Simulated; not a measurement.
# CH₆BNO: single points with varied inputs, part 2 of 2

Gaussian basis; the settings change from run to run.

**7. HF/cc-pVDZ**

Options: the search for lower states set to off.

Input file in.yaml:

```yaml
crystal:
  periodic: [false, false, false]
  atoms:
    - {symbol: B, position_ang: [-0.534435, 1.657560, 0.155239]}
    - {symbol: O, position_ang: [-0.142645, 0.501505, 0.705085]}
    - {symbol: C, position_ang: [-0.255093, -0.750384, 0.003353]}
    - {symbol: N, position_ang: [0.986325, -1.390128, -0.218120]}
    - {symbol: H, position_ang: [-0.998516, 1.672361, -0.956470]}
    - {symbol: H, position_ang: [-0.397505, 2.651890, 0.807603]}
    - {symbol: H, position_ang: [-0.754417, -0.567909, -0.952423]}
    - {symbol: H, position_ang: [-0.884911, -1.388991, 0.625534]}
    - {symbol: H, position_ang: [1.469116, -1.591496, 0.646964]}
    - {symbol: H, position_ang: [1.595279, -0.845606, -0.813866]}
basis:
  gaussian: {orbitals: cc-pVDZ}
hamiltonian: {xc: {name: HF}}
scf: {lower_state_search: off}
output: {forces: true}
```

On the command line:

```console
$ dft run in.yaml --threads 2 --pin off --events-out ev --progress --plain --max-ram 4352MiB
```

The log of the run (excerpt; [...] marks lines left out):

```text
Functional definition: HF
  name "HF"
  cite "Fock, Z. Phys. 61, 126 (1930) doi:10.1007/BF01340294"
  parent pbe
[...]
782 factors; integrals over basis functions are off by at most 1.2e-3 eV
[...]
mean field -5316.97638432 eV, -195.3952781477 hartree, gradient 1.1e-6 eV, S^2 0.000000; 0 other end points of the search recorded, 0 dependent functions left out
[...]
reference -5316.97638432 eV, -195.3952781477 hartree; 16, 16 occupied and 70, 70 virtual orbitals, 782 factors
Total energy: -5316.97638432 eV, -195.3952781477 hartree
Atom 0 at    -0.534435     1.657560     0.155239 Å, force     0.060972    -0.097443     0.105505 eV/Å
Atom 1 at    -0.142645     0.501505     0.705085 Å, force    -0.039008    -0.431984    -0.398993 eV/Å
Atom 2 at    -0.255093    -0.750384     0.003353 Å, force    -0.185620     0.379796     0.274976 eV/Å
Atom 3 at     0.986325    -1.390128    -0.218120 Å, force     0.321052    -0.095683    -0.032801 eV/Å
Atom 4 at    -0.998516     1.672361    -0.956470 Å, force    -0.017270     0.079365    -0.024739 eV/Å
Atom 5 at    -0.397505     2.651890     0.807603 Å, force    -0.021880     0.098202     0.004702 eV/Å
Atom 6 at    -0.754417    -0.567909    -0.952423 Å, force     0.083951    -0.063549     0.155815 eV/Å
Atom 7 at    -0.884911    -1.388991     0.625534 Å, force     0.083194     0.073330    -0.093445 eV/Å
Atom 8 at     1.469116    -1.591496     0.646964 Å, force    -0.123332     0.174486    -0.269596 eV/Å
Atom 9 at     1.595279    -0.845606    -0.813866 Å, force    -0.162059    -0.116519     0.278577 eV/Å
Dipole moment:     0.085051    -0.120947    -0.084500 e Å
Checks for a lower state left out: stability, starts, cluster_reference, orbital_swaps, neighbouring_geometries, increment
```

It took 0.55 s on 2 threads of Arm Neoverse V1, shared host.

Largest force 0.589 eV/Å, dipole 0.82 D.

**8. B3LYP/cc-pVDZ**

Options: D3(BJ) dispersion.

in.yaml, as its differences from that of step 7:

```diff
@@ -15,4 +15,2 @@
   gaussian: {orbitals: cc-pVDZ}
-hamiltonian: {xc: {name: HF}}
-scf: {lower_state_search: off}
-output: {forces: true}
+hamiltonian: {xc: {name: B3LYP}, dispersion: d3bj}
```

Launched as before.

The log of the run (excerpt; [...] marks lines left out):

```text
Functional definition: B3LYP
  name "B3LYP"
  cite "Stephens, Devlin, Chabalowski & Frisch, J. Phys. Chem. 98, 11623 (1994) doi:10.1021/j100096a001"
  cite "Becke, Phys. Rev. A 38, 3098 (1988) doi:10.1103/PhysRevA.38.3098"
  cite "Lee, Yang & Parr, Phys. Rev. B 37, 785 (1988) doi:10.1103/PhysRevB.37.785"
  cite "Vosko, Wilk & Nusair, Can. J. Phys. 58, 1200 (1980) doi:10.1139/p80-159"
[...]
1015 factors; their error is unknown
[...]
mean field -5349.13294094 eV, -196.5770098072 hartree, gradient 2.6e-5 eV, S^2 0.000000; 0 other end points of the search recorded, 0 dependent functions left out
reference -5349.13318594 eV, -196.5770188107 hartree; 16, 16 occupied and 70, 70 virtual orbitals, 1015 factors
Total energy: -5349.37839027 eV, -196.5860299034 hartree
```

Run time: 1.1 s. Hardware: 2 threads of Arm Neoverse V1, shared host.

**9. PBE0-DH/aug-cc-pVTZ**

Options: atoms shaken by 0.15 Å, high accuracy, the search for lower states set to full.

Input file in.yaml:

```yaml
crystal:
  periodic: [false, false, false]
  atoms:
    - {symbol: B, position_ang: [-0.473426, 1.610095, 0.223915]}
    - {symbol: O, position_ang: [0.026759, 0.836211, 0.692669]}
    - {symbol: C, position_ang: [-0.412506, -0.751478, 0.044574]}
    - {symbol: N, position_ang: [1.197366, -1.255667, -0.146823]}
    - {symbol: H, position_ang: [-1.061674, 1.589516, -0.714467]}
    - {symbol: H, position_ang: [-0.186632, 2.652678, 0.940708]}
    - {symbol: H, position_ang: [-0.693010, -0.594130, -0.803624]}
    - {symbol: H, position_ang: [-0.880831, -1.265873, 0.380629]}
    - {symbol: H, position_ang: [1.425037, -1.896904, 0.679979]}
    - {symbol: H, position_ang: [1.569591, -0.773440, -0.679212]}
basis:
  gaussian: {orbitals: aug-cc-pVTZ}
hamiltonian: {xc: {name: PBE0-DH}}
accuracy: high
scf: {lower_state_search: full}
output: {forces: true}
```

Launched as before.

The log of the run (excerpt; [...] marks lines left out):

```text
Functional definition: PBE0-DH
  name "PBE0-DH"
  cite "Brémond & Adamo, J. Chem. Phys. 135, 024106 (2011) doi:10.1063/1.3604569"
  cite "Perdew, Burke & Ernzerhof, Phys. Rev. Lett. 77, 3865 (1996) doi:10.1103/PhysRevLett.77.3865"
[...]
4823 factors; integrals over basis functions are off by at most 3.5e-9 eV
[...]
mean field -5328.60312220 eV, -195.8225528839 hartree, gradient 2.7e-8 eV, S^2 0.000000; 0 other end points of the search recorded, 0 dependent functions left out
4 core orbitals not correlated: weight in the atoms' cores, before any rotation towards them, 1.000 or more for the frozen orbitals, at most 0.000 for the correlated occupied ones
reference -5328.60312546 eV, -195.8225530038 hartree; 12, 12 occupied and 306, 306 virtual orbitals, 4823 factors
second order -25.01645739 eV of doubles, -0.00000000 eV of singles
[...]
Total energy: -5331.73018264 eV, -195.9374702354 hartree
Atom 0 at    -0.473426     1.610095     0.223915 Å, force   -14.590571    28.607837   -12.527111 eV/Å
Atom 1 at     0.026759     0.836211     0.692669 Å, force    14.534930   -31.387952    15.427781 eV/Å
Atom 2 at    -0.412506    -0.751478     0.044574 Å, force    28.104207    17.637892    -5.471315 eV/Å
Atom 3 at     1.197366    -1.255667    -0.146823 Å, force   -14.883338   -12.140806    14.331380 eV/Å
Atom 4 at    -1.061674     1.589516    -0.714467 Å, force    -1.859988     0.416481    -2.258361 eV/Å
Atom 5 at    -0.186632     2.652678     0.940708 Å, force    -0.634589     0.133109    -1.285734 eV/Å
Atom 6 at    -0.693010    -0.594130    -0.803624 Å, force    -3.022803     2.972732    -9.672309 eV/Å
Atom 7 at    -0.880831    -1.265873     0.380629 Å, force   -17.107230   -18.805650    14.982330 eV/Å
Atom 8 at     1.425037    -1.896904     0.679979 Å, force     0.437016     2.281802    -2.661530 eV/Å
Atom 9 at     1.569591    -0.773440    -0.679212 Å, force     9.022368    10.284554   -10.865130 eV/Å
Dipole moment:    -0.098766    -0.641776    -0.076367 e Å
```

Wall time 2.7 min (2 threads of Arm Neoverse V1, shared host); peak memory 3.2 GiB.

Largest force 37.875 eV/Å, dipole 3.14 D.

**10. BHLYP/def2-mTZVP**

This run has multiplicity 3, restricted open-shell orbitals, D4 dispersion, high accuracy.

Input file in.yaml:

```yaml
crystal:
  periodic: [false, false, false]
  atoms:
    - {symbol: B, position_ang: [-0.534435, 1.657560, 0.155239]}
    - {symbol: O, position_ang: [-0.142645, 0.501505, 0.705085]}
    - {symbol: C, position_ang: [-0.255093, -0.750384, 0.003353]}
    - {symbol: N, position_ang: [0.986325, -1.390128, -0.218120]}
    - {symbol: H, position_ang: [-0.998516, 1.672361, -0.956470]}
    - {symbol: H, position_ang: [-0.397505, 2.651890, 0.807603]}
    - {symbol: H, position_ang: [-0.754417, -0.567909, -0.952423]}
    - {symbol: H, position_ang: [-0.884911, -1.388991, 0.625534]}
    - {symbol: H, position_ang: [1.469116, -1.591496, 0.646964]}
    - {symbol: H, position_ang: [1.595279, -0.845606, -0.813866]}
basis:
  gaussian: {orbitals: def2-mTZVP}
magnetization: {spin_polarized: false, initial_magnetization: 2}
hamiltonian: {xc: {name: BHLYP}, dispersion: d4}
accuracy: high
output: {forces: true}
```

Same command.

The log of the run (excerpt; [...] marks lines left out):

```text
Functional definition: BHLYP
  name "BHLYP"
  cite "Becke, J. Chem. Phys. 98, 1372 (1993) doi:10.1063/1.464304"
  cite "Becke, Phys. Rev. A 38, 3098 (1988) doi:10.1103/PhysRevA.38.3098"
  cite "Lee, Yang & Parr, Phys. Rev. B 37, 785 (1988) doi:10.1103/PhysRevB.37.785"
[...]
2092 factors; integrals over basis functions are off by at most 3.7e-9 eV
[...]
mean field -5341.27929833 eV, -196.2883937645 hartree, gradient 5.0e-8 eV, S^2 2.000000; 2 other end points of the search recorded, 0 dependent functions left out
[...]
reference -5341.27932718 eV, -196.2883948249 hartree; 17, 15 occupied and 82, 84 virtual orbitals, 2092 factors
Total energy: -5341.42428854 eV, -196.2937220565 hartree
Atom 0 at    -0.534435     1.657560     0.155239 Å, force     0.269831     0.185684     0.695525 eV/Å
Atom 1 at    -0.142645     0.501505     0.705085 Å, force     0.150411    -0.679635    -0.759518 eV/Å
Atom 2 at    -0.255093    -0.750384     0.003353 Å, force    -0.114494    -1.515855     0.366994 eV/Å
Atom 3 at     0.986325    -1.390128    -0.218120 Å, force    -0.042805     0.420474     0.047029 eV/Å
Atom 4 at    -0.998516     1.672361    -0.956470 Å, force    -0.097932     0.668887    -0.382261 eV/Å
Atom 5 at    -0.397505     2.651890     0.807603 Å, force    -0.355633     0.911870    -0.120007 eV/Å
Atom 6 at    -0.754417    -0.567909    -0.952423 Å, force     0.260846    -0.071127     0.535000 eV/Å
Atom 7 at    -0.884911    -1.388991     0.625534 Å, force     0.181058     0.196537    -0.292237 eV/Å
Atom 8 at     1.469116    -1.591496     0.646964 Å, force    -0.118438    -0.002629    -0.240118 eV/Å
Atom 9 at     1.595279    -0.845606    -0.813866 Å, force    -0.132844    -0.114206     0.149593 eV/Å
Dipole moment:     0.184584    -0.368364    -0.056914 e Å
```

It took 13 s on 2 threads of Arm Neoverse V1, shared host; peak memory 0.42 GiB.

Largest force 1.564 eV/Å, dipole 2.00 D.

**11. The runs in one table**

```tsv
level	charge	multiplicity	geometry	functions	energy (eV)	time
revPBE/aug-cc-pVTZ	0	1	scaled	322	-5347.193	5.5 s
B3LYP5/cc-pVDZ	0	1	relaxed, point charge	86	-5345.778	5 s
wPBEh/6-31++G**	0	1	shaken	112	-5333.723	3.6 s
PBE0/def2-SVPD	0	1	relaxed	131	-5339.046	1.7 s
PBE/def2-TZVPD	0	1	relaxed	205	-5344.174	6.5 s
HF/cc-pVDZ	0	1	relaxed	86	-5316.976	0.55 s
B3LYP/cc-pVDZ	0	1	relaxed	86	-5349.378	1.1 s
PBE0-DH/aug-cc-pVTZ	0	1	shaken	322	-5331.730	2.7 min
BHLYP/def2-mTZVP	0	3	relaxed	99	-5341.424	13 s
```

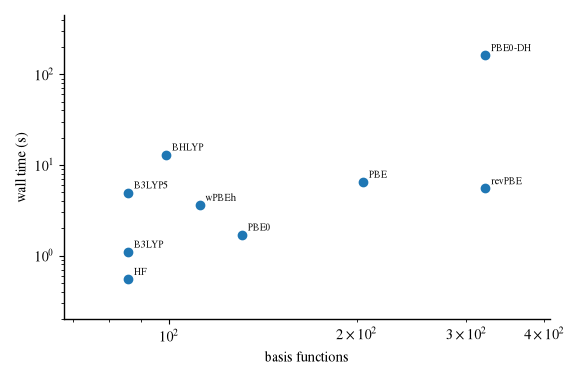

Wall time against the number of basis functions (shared host).

**12. Outcome**

The summary covers parts 1 to 2.

| quantity | value |
| --- | --- |
| runs | 9 |
| quickest | HF/cc-pVDZ, 0.55 s |
| slowest | PBE0-DH/aug-cc-pVTZ, 2.7 min |
| spread of total energies, same state and geometry | 32.4 eV |
| dipole, same state and geometry | 0.82 to 0.99 D |

PBE0-DH/aug-cc-pVTZ took 296 times as long as HF/cc-pVDZ. The jobs differ in tasks and options as well as level. Total energies at one charge and spin differ by 32 eV between levels, so only differences within one level mean anything. At the PBE0-D4/def2-TZVP geometry and in the same state, runs without warnings or point charges leave forces up to 0.59 eV/Å (HF/cc-pVDZ), against 37.9 eV/Å where the atoms were moved.
